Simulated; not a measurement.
# Ca (Calcium): elastic constants, part 2 of 2

Aim: for Ca (Calcium), tighten the relaxation for response calculations and compute the elastic constants.

DFT PBEsol, scalar-relativistic, plane waves, PAW. Earlier steps stand in the parts before.

## Step 3: Strained cells: the elastic tensor

Input file input.yaml:

```yaml
crystal:
  lattice:
    - [0.0, 2.7297383931, 2.7297383931]
    - [2.7297383931, 0.0, 2.7297383931]
    - [2.7297383931, 2.7297383931, 0.0]
  atoms:
    - { symbol: Ca, position: [0.0, 0.0, 0.0] }
basis:
  ecutwfc: 420
kpoints:
  mp_grid: { grid: [16, 16, 16] }
hamiltonian:
  xc: pbesol
scf:
  occupations: { method: fermi_dirac, width: 0.15 }
output:
  forces: true
  stress: true
  eigenvalues: true
elastic:
  mode: relaxed_ion
  amplitude: 0.005
```

On the command line:

```
dft run input.yaml --threads 1 --pin off --max-ram 2560MiB --backend cpu --events-out ev --progress --plain --runs-dir out
```

The log of the run:

```text
Warning: RAYON_NUM_THREADS=1 ignored (pool sized by the plan → 1); use --threads N
band count auto-derived: 10 (N_el = 10.0; filled up to band 5; 9 by the electrons, moments and atoms)
Engine: dft, x86_64-unknown-linux-gnu
Pseudopotentials: kind: paw
Pseudopotential: Ca, paw, valence charge 10, recommended cutoff 420 eV (normal), Ca.paw
Functional definition: PBEsol
  exchange = pbesol_x
  correlation = pbesol_c
Crystal: 1 atoms, lattice volume = 40.681 Å³
Basis set: ecut = 420 eV, 821 PW (Γ), exchange–correlation on 54×54×54 points (8 copies of the dense FFT grid, shifted against one another)
Bands: 10, of which v1, the nominal top of the filled ones, is band 5 counted from 1 (4 counted from 0)
Symmetry: 48 space group operations
Space group: Fm-3m (ITA 225), of the structure as read, at distance tolerance 3.4e-5 Å
k-points: 145 of 4096
Non-local potential: Ca, projectors of the file, l = 0: 3, l = 1: 2, l = 2: 2
PAW form: soft (Blöchl's): semilocal exchange-correlation on the pseudo side does not see the compensation charge
PAW frozen core: Ca, regenerated for the run's functional, and the local potential with it (the file was generated under x = pbe(κ = 0.804, μ = 0.2195149727645171), c = pbe(β = 0.06672455060314922))
PAW one-centre angular grid: Ca, 110 points (default); XC on 64 Gauss nodes
Initial density: superposition of atomic densities (neutral atoms: chi_scale 0, normalization atom), corrected by the library's trained network
Initial wavefunctions: pseudopotential atomic-orbital guess
Functional: x = pbesol(κ = 0.804, μ = 0.12345679012345678), c = pbesol(β = 0.046)
SCF iter   1: F=—  HF=-1793.778715 eV  |F-HF|=—  |Δ(HF+E_count)|=         —  Δρ=1.94e-3  dr2=1.22e-3  ethr=1.77e-3  ⟨swp⟩=6.4  Hψ=11532  notcnv=0
preconditioner: auto → none  [metal: Δε(μ)=0.017 eV  Ē_g=4.056 eV  σ=0.150 eV  W_gap=0.03  n_scr=8 (ndim 8)  ℏωp=8.2 eV  f_vac=0.000  D(μ)=1.19/eV (n_scr^D=14)  sad-step TF]
SCF iter   2: F=—  HF=-1793.778363 eV  |F-HF|=—  |Δ(HF+E_count)|=   3.52e-4  Δρ=8.88e-4  dr2=2.57e-4  ethr=1.22e-5  ⟨swp⟩=2.3  Hψ=3240  notcnv=0
SCF iter   3: F=—  HF=-1793.778317 eV  |F-HF|=—  |Δ(HF+E_count)|=   4.60e-5  Δρ=1.41e-4  dr2=6.50e-6  ethr=2.57e-6  ⟨swp⟩=2.8  Hψ=2530  notcnv=0
SCF iter   4: F=—  HF=-1793.778318 eV  |F-HF|=—  |Δ(HF+E_count)|=   8.06e-7  Δρ=2.83e-5  dr2=3.57e-7  ethr=6.50e-8  ⟨swp⟩=2.1  Hψ=2212  notcnv=0
SCF iter   5: F=—  HF=-1793.778317 eV  |F-HF|=—  |Δ(HF+E_count)|=   9.47e-7  Δρ=5.25e-6  dr2=1.75e-8  ethr=3.57e-9  ⟨swp⟩=2.4  Hψ=2340  notcnv=0
SCF iter   6: F=—  HF=-1793.778317 eV  |F-HF|=—  |Δ(HF+E_count)|=   8.07e-9  Δρ=3.56e-7  dr2=7.22e-11  ethr=1.75e-10  ⟨swp⟩=2.4  Hψ=2214  notcnv=0
SCF iter   7: F=—  HF=-1793.778317 eV  |F-HF|=—  |Δ(HF+E_count)|=  3.62e-11  Δρ=4.97e-8  dr2=1.41e-12  ethr=7.22e-13 (applied; sched 1.00e-12)  ⟨swp⟩=2.2  Hψ=2304  notcnv=0
SCF iter   8: F=-1793.778317 eV  HF=-1793.778317 eV  |F-HF|=4.55e-13  |Δ(HF+E_count)|=  2.27e-13  Δρ=5.21e-9  dr2=1.50e-14  ethr=1.00e-12  ⟨swp⟩=4.0  Hψ=4249  notcnv=0
SCF 1 converged in 8 iterations: F = -1793.778317 eV  dr2 = 1.50e-14
Crystal: 1 atoms, lattice volume = 40.274 Å³
Basis set: ecut = 420 eV, 781 PW (Γ), exchange–correlation on 54×54×54 points (8 copies of the dense FFT grid, shifted against one another)
Symmetry: 16 space group operations
k-points: 349 of 4096
Initial density: handed on by an earlier stage of this run
Initial wavefunctions: those handed on with the density
iter 1 solved again at ethr=1.57e-7 eV; its pass at ethr=3.10e-3 eV (dr2=1.57e-5 eV) is discarded
SCF iter   1: F=—  HF=-1793.778024 eV  |F-HF|=—  |Δ(HF+E_count)|=         —  Δρ=1.80e-4  dr2=1.38e-5  ethr=1.57e-7  ⟨swp⟩=3.0  Hψ=29117  notcnv=0
preconditioner: auto → none  [metal: Δε(μ)=0.001 eV  Ē_g=4.053 eV  σ=0.150 eV  W_gap=0.00  n_scr=8 (ndim 8)  ℏωp=8.3 eV  f_vac=0.000  D(μ)=1.19/eV (n_scr^D=12)]
SCF iter   2: F=—  HF=-1793.778027 eV  |F-HF|=—  |Δ(HF+E_count)|=   3.23e-6  Δρ=9.68e-5  dr2=3.41e-6  ethr=1.38e-7  ⟨swp⟩=1.0  Hψ=3522  notcnv=0
SCF iter   3: F=—  HF=-1793.778029 eV  |F-HF|=—  |Δ(HF+E_count)|=   2.35e-6  Δρ=1.47e-5  dr2=7.31e-8  ethr=3.41e-8  ⟨swp⟩=1.8  Hψ=4903  notcnv=0
SCF iter   4: F=—  HF=-1793.778028 eV  |F-HF|=—  |Δ(HF+E_count)|=   1.88e-6  Δρ=2.47e-6  dr2=7.17e-10  ethr=7.31e-10  ⟨swp⟩=2.3  Hψ=5403  notcnv=0
SCF iter   5: F=—  HF=-1793.778028 eV  |F-HF|=—  |Δ(HF+E_count)|=  2.29e-10  Δρ=7.03e-8  dr2=1.51e-12  ethr=7.17e-12  ⟨swp⟩=2.5  Hψ=5461  notcnv=0
SCF iter   6: F=-1793.778028 eV  HF=-1793.778028 eV  |F-HF|=0.00e0  |Δ(HF+E_count)|=  9.09e-13  Δρ=6.81e-9  dr2=7.75e-15  ethr=1.00e-12  ⟨swp⟩=4.6  Hψ=10757  notcnv=0
SCF 2 converged in 6 iterations: F = -1793.778028 eV  dr2 = 7.75e-15
Crystal: 1 atoms, lattice volume = 41.088 Å³
Basis set: ecut = 420 eV, 837 PW (Γ), exchange–correlation on 54×54×54 points (8 copies of the dense FFT grid, shifted against one another)
iter 1 solved again at ethr=8.85e-11 eV; its pass at ethr=3.10e-3 eV (dr2=8.85e-9 eV) is discarded
SCF iter   1: F=—  HF=-1793.778030 eV  |F-HF|=—  |Δ(HF+E_count)|=         —  Δρ=8.10e-6  dr2=8.61e-9  ethr=8.85e-11  ⟨swp⟩=3.4  Hψ=28145  notcnv=0
preconditioner: auto → none  [metal: Δε(μ)=0.004 eV  Ē_g=4.015 eV  σ=0.150 eV  W_gap=0.01  n_scr=8 (ndim 8)  ℏωp=8.2 eV  f_vac=0.000  D(μ)=1.20/eV (n_scr^D=10)]
SCF iter   2: F=—  HF=-1793.778031 eV  |F-HF|=—  |Δ(HF+E_count)|=   8.11e-7  Δρ=4.14e-6  dr2=2.25e-9  ethr=8.61e-11  ⟨swp⟩=1.0  Hψ=3549  notcnv=0
SCF iter   3: F=—  HF=-1793.778031 eV  |F-HF|=—  |Δ(HF+E_count)|=   1.34e-8  Δρ=2.32e-7  dr2=1.91e-11  ethr=2.25e-11  ⟨swp⟩=2.4  Hψ=4879  notcnv=0
SCF iter   4: F=—  HF=-1793.778031 eV  |F-HF|=—  |Δ(HF+E_count)|=  7.96e-12  Δρ=4.06e-8  dr2=4.18e-13  ethr=1.91e-13 (applied; sched 1.00e-12)  ⟨swp⟩=2.0  Hψ=5579  notcnv=0
SCF iter   5: F=-1793.778031 eV  HF=-1793.778031 eV  |F-HF|=0.00e0  |Δ(HF+E_count)|=  1.36e-12  Δρ=7.56e-9  dr2=1.15e-14  ethr=1.00e-12  ⟨swp⟩=4.0  Hψ=9816  notcnv=0
SCF 3 converged in 5 iterations: F = -1793.778031 eV  dr2 = 1.15e-14
Crystal: 1 atoms, lattice volume = 40.885 Å³
SCF iter   1: F=—  HF=-1793.778245 eV  |F-HF|=—  |Δ(HF+E_count)|=         —  Δρ=4.88e-7  dr2=2.91e-12  ethr=1.00e-12  ⟨swp⟩=10.2  Hψ=31935  notcnv=0
preconditioner: auto → none  [metal: Δε(μ)=0.005 eV  Ē_g=4.023 eV  σ=0.150 eV  W_gap=0.01  n_scr=8 (ndim 8)  ℏωp=8.2 eV  f_vac=0.000  D(μ)=1.20/eV (n_scr^D=14)]
SCF iter   2: F=—  HF=-1793.778245 eV  |F-HF|=—  |Δ(HF+E_count)|=  4.18e-10  Δρ=2.44e-7  dr2=7.06e-13  ethr=2.91e-14 (applied; sched 1.00e-12)  ⟨swp⟩=1.5  Hψ=7013  notcnv=0
SCF iter   3: F=-1793.778245 eV  HF=-1793.778245 eV  |F-HF|=4.55e-13  |Δ(HF+E_count)|=  1.39e-10  Δρ=2.16e-9  dr2=2.59e-16  ethr=1.00e-12  ⟨swp⟩=2.8  Hψ=11354  notcnv=0
SCF 4 converged in 3 iterations: F = -1793.778245 eV  dr2 = 2.59e-16
Crystal: 1 atoms, lattice volume = 40.478 Å³
SCF iter   1: F=—  HF=-1793.778245 eV  |F-HF|=—  |Δ(HF+E_count)|=         —  Δρ=8.35e-7  dr2=6.89e-12  ethr=1.00e-12  ⟨swp⟩=10.3  Hψ=32335  notcnv=0
preconditioner: auto → none  [metal: Δε(μ)=0.005 eV  Ē_g=4.042 eV  σ=0.150 eV  W_gap=0.01  n_scr=8 (ndim 8)  ℏωp=8.3 eV  f_vac=0.000  D(μ)=1.20/eV (n_scr^D=12)]
SCF iter   2: F=—  HF=-1793.778245 eV  |F-HF|=—  |Δ(HF+E_count)|=   1.45e-9  Δρ=4.18e-7  dr2=1.70e-12  ethr=6.89e-14 (applied; sched 1.00e-12)  ⟨swp⟩=1.2  Hψ=6501  notcnv=0
SCF iter   3: F=-1793.778245 eV  HF=-1793.778245 eV  |F-HF|=2.27e-13  |Δ(HF+E_count)|=  4.85e-10  Δρ=2.44e-9  dr2=4.31e-16  ethr=1.00e-12  ⟨swp⟩=2.8  Hψ=11736  notcnv=0
SCF 5 converged in 3 iterations: F = -1793.778245 eV  dr2 = 4.31e-16
Crystal: 1 atoms, lattice volume = 40.680 Å³
Basis set: ecut = 420 eV, 797 PW (Γ), exchange–correlation on 54×54×54 points (8 copies of the dense FFT grid, shifted against one another)
Symmetry: 8 space group operations
k-points: 621 of 4096
iter 1 solved again at ethr=5.74e-7 eV; its pass at ethr=3.10e-3 eV (dr2=5.74e-5 eV) is discarded
SCF iter   1: F=—  HF=-1793.778099 eV  |F-HF|=—  |Δ(HF+E_count)|=         —  Δρ=1.24e-4  dr2=3.88e-6  ethr=5.74e-7  ⟨swp⟩=3.2  Hψ=50575  notcnv=0
preconditioner: auto → none  [metal: Δε(μ)=0.005 eV  Ē_g=4.034 eV  σ=0.150 eV  W_gap=0.01  n_scr=8 (ndim 8)  ℏωp=8.2 eV  f_vac=0.000  D(μ)=1.20/eV (n_scr^D=14)]
SCF iter   2: F=—  HF=-1793.778101 eV  |F-HF|=—  |Δ(HF+E_count)|=   2.52e-6  Δρ=6.50e-5  dr2=1.06e-6  ethr=3.88e-8  ⟨swp⟩=1.0  Hψ=6223  notcnv=0
SCF iter   3: F=—  HF=-1793.778101 eV  |F-HF|=—  |Δ(HF+E_count)|=   1.96e-7  Δρ=1.35e-6  dr2=4.10e-10  ethr=1.06e-8  ⟨swp⟩=2.1  Hψ=8635  notcnv=0
SCF iter   4: F=—  HF=-1793.778101 eV  |F-HF|=—  |Δ(HF+E_count)|=  1.08e-10  Δρ=2.91e-7  dr2=1.31e-11  ethr=4.10e-12  ⟨swp⟩=2.1  Hψ=10059  notcnv=0
SCF iter   5: F=—  HF=-1793.778101 eV  |F-HF|=—  |Δ(HF+E_count)|=  9.78e-12  Δρ=8.84e-8  dr2=1.98e-12  ethr=1.31e-13 (applied; sched 1.00e-12)  ⟨swp⟩=2.0  Hψ=10054  notcnv=0
SCF iter   6: F=-1793.778101 eV  HF=-1793.778101 eV  |F-HF|=4.55e-13  |Δ(HF+E_count)|=    0.00e0  Δρ=1.35e-8  dr2=3.09e-14  ethr=1.00e-12  ⟨swp⟩=2.6  Hψ=22107  notcnv=0
SCF 6 converged in 6 iterations: F = -1793.778101 eV  dr2 = 3.09e-14
iter 1 solved again at ethr=1.41e-10 eV; its pass at ethr=3.10e-3 eV (dr2=1.41e-8 eV) is discarded
SCF iter   1: F=—  HF=-1793.778100 eV  |F-HF|=—  |Δ(HF+E_count)|=         —  Δρ=5.82e-6  dr2=1.47e-8  ethr=1.41e-10  ⟨swp⟩=2.0  Hψ=47164  notcnv=0
SCF iter   2: F=—  HF=-1793.778101 eV  |F-HF|=—  |Δ(HF+E_count)|=   8.45e-7  Δρ=2.85e-6  dr2=3.04e-9  ethr=1.41e-10  ⟨swp⟩=1.0  Hψ=6235  notcnv=0
SCF iter   3: F=—  HF=-1793.778101 eV  |F-HF|=—  |Δ(HF+E_count)|=   5.10e-9  Δρ=4.49e-7  dr2=5.96e-11  ethr=3.04e-11  ⟨swp⟩=1.0  Hψ=6216  notcnv=0
SCF iter   4: F=—  HF=-1793.778101 eV  |F-HF|=—  |Δ(HF+E_count)|=  4.71e-11  Δρ=7.70e-8  dr2=7.81e-13  ethr=5.96e-13 (applied; sched 1.00e-12)  ⟨swp⟩=2.0  Hψ=9730  notcnv=0
SCF iter   5: F=-1793.778101 eV  HF=-1793.778101 eV  |F-HF|=4.55e-13  |Δ(HF+E_count)|=  1.36e-12  Δρ=7.65e-9  dr2=1.93e-14  ethr=1.00e-12  ⟨swp⟩=4.3  Hψ=18367  notcnv=0
SCF 7 converged in 5 iterations: F = -1793.778101 eV  dr2 = 1.93e-14
Basis set: ecut = 420 eV, 813 PW (Γ), exchange–correlation on 54×54×54 points (8 copies of the dense FFT grid, shifted against one another)
SCF iter   1: F=—  HF=-1793.778263 eV  |F-HF|=—  |Δ(HF+E_count)|=         —  Δρ=1.05e-6  dr2=9.88e-12  ethr=1.00e-12  ⟨swp⟩=9.5  Hψ=54287  notcnv=0
preconditioner: auto → none  [metal: Δε(μ)=0.001 eV  Ē_g=4.033 eV  σ=0.150 eV  W_gap=0.00  n_scr=8 (ndim 8)  ℏωp=8.2 eV  f_vac=0.000  D(μ)=1.20/eV (n_scr^D=14)]
SCF iter   2: F=—  HF=-1793.778263 eV  |F-HF|=—  |Δ(HF+E_count)|=   2.16e-9  Δρ=5.24e-7  dr2=2.37e-12  ethr=9.88e-14 (applied; sched 1.00e-12)  ⟨swp⟩=1.2  Hψ=11466  notcnv=0
SCF iter   3: F=-1793.778263 eV  HF=-1793.778263 eV  |F-HF|=4.55e-13  |Δ(HF+E_count)|=  7.19e-10  Δρ=7.79e-9  dr2=1.27e-15  ethr=1.00e-12  ⟨swp⟩=3.0  Hψ=21313  notcnv=0
SCF 8 converged in 3 iterations: F = -1793.778263 eV  dr2 = 1.27e-15
SCF iter   1: F=—  HF=-1793.778263 eV  |F-HF|=—  |Δ(HF+E_count)|=         —  Δρ=1.05e-6  dr2=9.92e-12  ethr=1.00e-12  ⟨swp⟩=9.8  Hψ=55181  notcnv=0
SCF iter   2: F=—  HF=-1793.778263 eV  |F-HF|=—  |Δ(HF+E_count)|=   2.16e-9  Δρ=5.24e-7  dr2=2.38e-12  ethr=9.92e-14 (applied; sched 1.00e-12)  ⟨swp⟩=1.2  Hψ=11391  notcnv=0
SCF iter   3: F=-1793.778263 eV  HF=-1793.778263 eV  |F-HF|=6.82e-13  |Δ(HF+E_count)|=  7.19e-10  Δρ=8.30e-9  dr2=1.96e-15  ethr=1.00e-12  ⟨swp⟩=3.0  Hψ=21291  notcnv=0
SCF 9 converged in 3 iterations: F = -1793.778263 eV  dr2 = 1.96e-15
SCF converged after 8 iterations
Free energy (F): -1793.778317 eV
Harris-Foulkes:  -1793.778317 eV  (|F-HF|=4.55e-13)
Internal energy: -1793.689513 eV  (E = F + TS)
E sigma→0 (E₀):  -1793.733915 eV
Entropy (-TS):   -0.088804 eV (-88.804 meV/atom)
Fermi energy:    5.122653 eV
--- Per-component energies (eV) ---
  E_band       = -171.626686
  E_kinetic    = 275.604384
  E_local      = -838.071028  (includes V_loc(G=0)·N_el)
  E_nonlocal   = 64.733769
  E_hartree    = 279.597378
  E_xc         = -134.304904
  E_vxc        = -168.275945  (∫ρ·V_xc dr)
  E_paw        = -836.727648  (= ΣΔE_a)
  E_vpaw       = -64.812619  (= ΣTr[D̂ρ^β])
  E_aug_tail   = -0.000006  (compensation charges beyond the density's cutoff)
  E_ewald      = -604.640252
  E_core_change = 0.118794  (= ΣΔE_core)
  E_smearing   = -0.088804  (= −TS)
  E_closure    = 0.000000  (closes the sum)
  Σ components = -1793.778317   (vs F -1793.778317, Δ=0.00e0)
--- Forces (eV/Å), atoms counted from 1 ---
  atom   1  Ca     0.00000000     0.00000000     0.00000000
  max |Σ_I F_I| component: 6.98e-32 eV/Å
--- Stress (GPa, compression-positive) ---
        0.000110      -0.000000      -0.000000
       -0.000000       0.000110       0.000000
        0.000000       0.000000       0.000110
  P = ⅓ Tr σ = 0.0001 GPa (0.001 kbar)
--- Band table (eV; the first three rows and the last of 145) ---
  k-point 0: bands = ["-36.6153", "-17.6053", "-17.6053", "-17.6053", "1.0352", "7.5164", "7.5164", "7.5164", "8.6445", "8.6445"]
  k-point 1: bands = ["-36.6146", "-17.6115", "-17.6061", "-17.6061", "1.1043", "7.4398", "7.5437", "7.5437", "8.6199", "8.6199"]
  k-point 2: bands = ["-36.6128", "-17.6293", "-17.6085", "-17.6085", "1.3088", "7.2290", "7.6113", "7.6113", "8.5677", "8.5677"]
  k-point 144: bands = ["-36.5933", "-17.7105", "-17.7105", "-17.6654", "5.3134", "5.8393", "5.8393", "7.7744", "9.5611", "10.5356"]
--- Elastic constants: 2 strain directions × 4 members + reference (group order 48) ---
  dense FFT box of the reference and of every strained cell: 27×27×27
  strains applied: 11, 23; error gains: componentwise 1.00 (the most a stress slope's error grows in a printed constant), spectral 1.73 (1 for all six strains in a standard setting)
  C = ∂σ_k/∂η_j (tension-positive GPa; Voigt order 11 22 33 23 13 12):
        22.669     15.802     15.802     -0.000     -0.000      0.000
        15.802     22.669     15.802     -0.000      0.000      0.000
        15.802     15.802     22.669     -0.000     -0.000      0.000
         0.000      0.000      0.000     16.981     -0.000     -0.000
         0.000     -0.000     -0.000      0.000     16.981      0.000
        -0.000      0.000      0.000     -0.000     -0.000     16.981
  reference stress σ⁰ (GPa):     -0.000     -0.000     -0.000     -0.000      0.000      0.000
  C* (energy form; C + prestress term) asymmetry max|C*_kj − C*_jk| = 1.066e-14 GPa — a small one proves nothing (zero by symmetry where the batch's group is 432, −43m or m−3m); a large one is finite-difference/SCF noise where every solve meets its electron count
  moduli (Voigt/Reuss/Hill, GPa): K = 18.09/18.09/18.09   G = 11.56/6.59/9.07   E = 23.32   ν = 0.285
  mechanically stable: yes (min eigenvalue of sym C = 6.87 GPa)
  strain η (Voigt 11):  stress-route row diagonal C_11 = 22.67 GPa, energy-path curvature d²(F+E_count+ΔE)/dδ²/Ω₀ = 22.67 GPa
    cells at ±δ against ±2δ: C31 15.80 and 15.81 GPa, apart by 0.02 % of the column's largest entry
         δ    σ_11 (GPa)             F (eV)   n_scf  n_hpsi   n_pw
    -1.000e-2      -0.2283       -1793.7780276       6   63629    809   relax 0 steps, max|allowed force component| 0.00e0 eV/Å
    -5.000e-3      -0.1138       -1793.7782446       3   55000    817   relax 0 steps, max|allowed force component| 0.00e0 eV/Å
     5.000e-3       0.1129       -1793.7782452       3   54736    821   relax 0 steps, max|allowed force component| 0.00e0 eV/Å
     1.000e-2       0.2251       -1793.7780305       5   56422    837   relax 0 steps, max|allowed force component| 0.00e0 eV/Å
  strain η (Voigt 23):  stress-route row diagonal C_44 = 16.98 GPa, energy-path curvature d²(F+E_count+ΔE)/dδ²/Ω₀ = 16.98 GPa
    cells at ±δ against ±2δ: C44 16.98 and 16.98 GPa, apart by 0.01 % of the column's largest entry
         δ    σ_23 (GPa)             F (eV)   n_scf  n_hpsi   n_pw
    -1.000e-2      -0.1698       -1793.7781013       6  115549    817   relax 0 steps, max|allowed force component| 0.00e0 eV/Å
    -5.000e-3      -0.0849       -1793.7782629       3   95777    817   relax 0 steps, max|allowed force component| 0.00e0 eV/Å
     5.000e-3       0.0849       -1793.7782629       3   94976    817   relax 0 steps, max|allowed force component| 0.00e0 eV/Å
     1.000e-2       0.1698       -1793.7781013       5   95614    817   relax 0 steps, max|allowed force component| 0.00e0 eV/Å
```

Run time: 39 s. Hardware: 1 thread of Intel Xeon 6975P-C (Granite Rapids), shared host; peak memory 0.58 GiB.

What follows for a polycrystal (Hill averages; density 1.636 g/cm³):

| quantity | value |
| --- | --- |
| bulk modulus B | 18.1 GPa |
| shear modulus G | 9.1 GPa |
| B/G | 1.99 |
| universal anisotropy index | 3.78 |
| sound speeds v_l, v_t | 4296, 2355 m/s |
| Debye temperature Θ | 227 K |

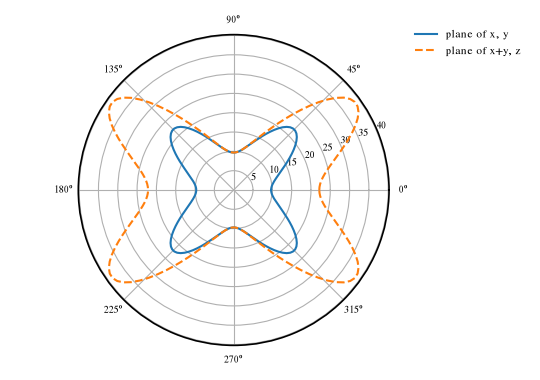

Young's modulus (GPa, as the radius) by direction in planes through the Cartesian axes; the angle runs from the first direction named to the second, and planes that repeat another are left out.

## Step 4: Summary of results

The summary covers parts 1 to 2.

```
                    quantity           value
 C11, C12, C44 (relaxed-ion)  23, 16, 17 GPa
B, G, E (Hill) (relaxed-ion)   18, 9, 23 GPa
 Poisson ratio (relaxed-ion)            0.29
           Debye temperature           227 K
```

**Reading.** The tensor is positive definite (least eigenvalue 7 GPa), so the crystal resists every homogeneous strain. By Pugh's rule of thumb B/G = 1.99 (over 1.75) points to a ductile solid; Young's modulus ranges from about 10 to 39 GPa with direction. For a metal these values are sensitive to the k mesh.
